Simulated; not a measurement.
**The cluster PtS₂−: geometry, orbitals and charge**

Aim: characterise the cluster PtS₂− as a doublet: its structure, frontier levels and distribution of charge and spin.

Computed with an electronic-structure code, Gaussian basis. Level: UKS PBE0-D4/def2-TZVPD.

Levels to be run: a search for the lowest solution at PBE0-D4/def2-SVP; a single point at PBE0-D4/def2-TZVPD.

### Step 1. The structure

The geometry is that of the doublet, from an earlier relaxation (PBE0-D4/def2-TZVPD). At that level it is the lowest of the isomers that a small search found.

3 atoms, charge -1, spin multiplicity 2.

Atoms are counted from 1 here; the program's logs count them from 0.

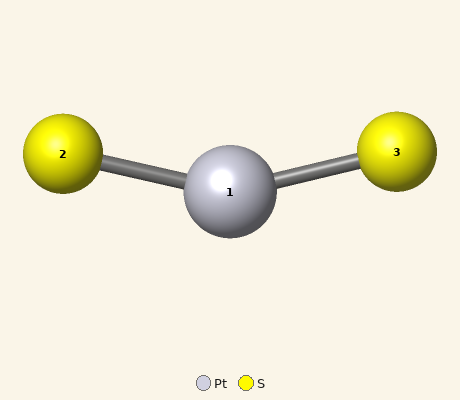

The structure; platinum light grey, sulfur yellow; atoms are numbered from 1 in the order of the file.

Pt takes a core potential in the def2 sets. No spin-orbit coupling is included. The ion is computed in the gas phase, without counter-ions or solvent.

Bonds by kind at the end (by distance):

| bond | count | shortest (Å) | longest (Å) |
| --- | --- | --- | --- |
| Pt–S | 2 | 2.109 | 2.109 |

### Step 2. Searching for the lowest solution, PBE0-D4/def2-SVP

start.molden holds the orbitals of an earlier run on this state, given as this run's starting guess.

in.yaml

```yaml
crystal:
  periodic: [false, false, false]
  atoms:
    - {symbol: Pt, position_ang: [0.014082, 0.302598, -0.100628]}
    - {symbol: S, position_ang: [1.675746, -0.592209, -1.041491]}
    - {symbol: S, position_ang: [-1.689827, 0.289612, 1.142118]}
basis:
  gaussian: {orbitals: def2-SVP, initial_orbitals: start.molden}
total_charge: -1
magnetization: {spin_polarized: true, initial_magnetization: 1}
hamiltonian: {xc: pbe0, dispersion: d4}
output: {orbitals: {seedname: orbitals}}
```

Started as:

```sh
$ dft run in.yaml --threads 4 --pin off --events-out ev --progress --plain --max-ram 3916MiB
```

What it wrote:

```text
Functional definition: PBE0
  name "PBE0"
  cite "Adamo & Barone, J. Chem. Phys. 110, 6158 (1999) doi:10.1063/1.478522"
  cite "Perdew, Burke & Ernzerhof, Phys. Rev. Lett. 77, 3865 (1996) doi:10.1103/PhysRevLett.77.3865"
  parent pbe
  parameter a = 0.25
  parameter kappa = 0.804
  parameter beta = 0.06672455060314922
  exchange = (1 - a)*pbe_x(kappa = kappa, mu = beta*pi^2/3) + a*exact_x
  correlation = pbe_c(beta = beta)
642 factors; integrals over basis functions are off by at most 1.0e-3 eV
mean field evaluation 1: about -24880.6211 eV, gradient 2.4e2 eV
mean field evaluation 2: about -24891.2794 eV, gradient 2.1e1 eV
mean field evaluation 4: about -24902.9346 eV, gradient 1.1e1 eV
mean field evaluation 8: about -24905.6639 eV, gradient 4.1e0 eV
mean field evaluation 16: about -24906.2779 eV, gradient 6.1e-4 eV
mean field evaluation 32: about -24906.2762 eV, gradient 4.5e-1 eV
mean field evaluation 64: about -24906.1048 eV, gradient 2.3e0 eV
mean field -24906.27791846 eV, -915.2888314219 hartree, gradient 6.1e-6 eV, S^2 0.757432; 6 other end points of the search recorded, 0 dependent functions left out
reference -24906.27794364 eV, -915.2888323473 hartree; 26, 25 occupied and 42, 43 virtual orbitals, 642 factors
Total energy: -24906.37614887 eV, -915.2924413230 hartree
```

Wall time 4 s (4 threads of Arm Neoverse V1, shared host).

HOMO -1.06 eV, LUMO 1.11 eV (over both spins); ⟨S²⟩ 0.757 (pure: 0.75).

### Step 3. Single point, PBE0-D4/def2-TZVPD

Edit in.yaml of step 2 so:

```diff
@@ -7,3 +7,3 @@
 basis:
-  gaussian: {orbitals: def2-SVP, initial_orbitals: start.molden}
+  gaussian: {orbitals: def2-TZVPD, initial_orbitals: start.molden}
 total_charge: -1
@@ -11,2 +11,3 @@
 hamiltonian: {xc: pbe0, dispersion: d4}
+scf: {omitted_lower_state_checks: [starts]}
 output: {orbitals: {seedname: orbitals}}
```

Same command.

What it wrote:

```text
Functional definition: PBE0
  name "PBE0"
  cite "Adamo & Barone, J. Chem. Phys. 110, 6158 (1999) doi:10.1063/1.478522"
  cite "Perdew, Burke & Ernzerhof, Phys. Rev. Lett. 77, 3865 (1996) doi:10.1103/PhysRevLett.77.3865"
  parent pbe
  parameter a = 0.25
  parameter kappa = 0.804
  parameter beta = 0.06672455060314922
  exchange = (1 - a)*pbe_x(kappa = kappa, mu = beta*pi^2/3) + a*exact_x
  correlation = pbe_c(beta = beta)
these checks for a lower state are left out or cut short: starts
1042 factors; their error is unknown
mean field evaluation 1: about -24912.2969 eV, gradient 8.7e1 eV
mean field evaluation 2: about -24914.1278 eV, gradient 3.1e0 eV
mean field evaluation 4: about -24914.2727 eV, gradient 1.3e-3 eV
mean field evaluation 8: about -24914.3590 eV, gradient 6.5e-5 eV
mean field -24914.35901921 eV, -915.5858063968 hartree, gradient 9.3e-6 eV, S^2 0.758717; 0 other end points of the search recorded, 0 dependent functions left out
reference -24914.35905523 eV, -915.5858077206 hartree; 26, 25 occupied and 109, 110 virtual orbitals, 1042 factors
Total energy: -24914.45726046 eV, -915.5894166963 hartree
Checks for a lower state left out: starts
```

Run time: 6.5 s. Hardware: 4 threads of Arm Neoverse V1, shared host; peak memory 0.58 GiB.

Report: HOMO -1.43 eV, LUMO 0.70 eV (over both spins); ⟨S²⟩ 0.759 (pure: 0.75).

Mulliken charges, from this run's orbitals:

| atom | value (e) |
| --- | --- |
| Pt1 | 0.06 |
| S2 | -0.53 |
| S3 | -0.53 |

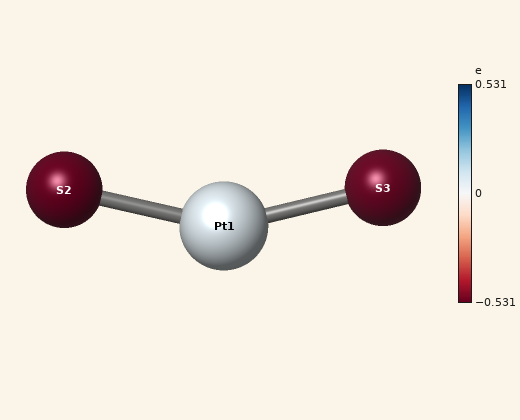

Mulliken charges, from this run's orbitals, as colours on the atoms.

Mulliken spin populations:

| atom | value (e) |
| --- | --- |
| Pt1 | 0.33 |
| S2 | 0.33 |
| S3 | 0.33 |

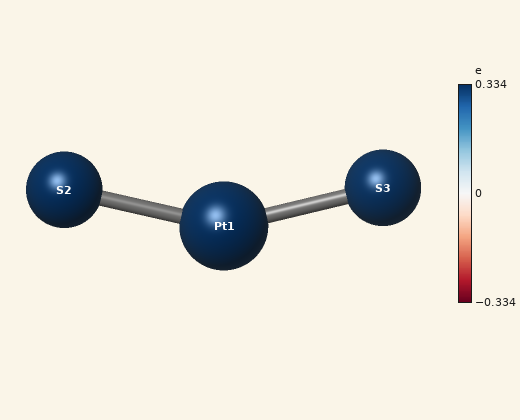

Mulliken spin populations, as colours on the atoms.

Largest Mayer bond orders: Pt1–S2 1.57; Pt1–S3 1.57; S2–S3 0.56.

### Step 4. Results

| quantity | value |
| --- | --- |
| point group | C2v |
| near neighbours of the metal | S 2.11, S 2.11 Å |
| HOMO, LUMO at PBE0-D4/def2-TZVPD (over both spins) | -1.43, 0.70 eV |
| ⟨S²⟩ | 0.759 |
| charge on the metal (Mulliken, PBE0-D4/def2-TZVPD) | +0.06 e |
| spin on the metal (Mulliken) | 0.33 |

Of 1 unpaired electron, 0.33 sit on the metal by Mulliken's count: the rest is spread on the ligands. No usable vibrations, so a minimum isn't proven. Whether this spin is the lowest isn't tested here.
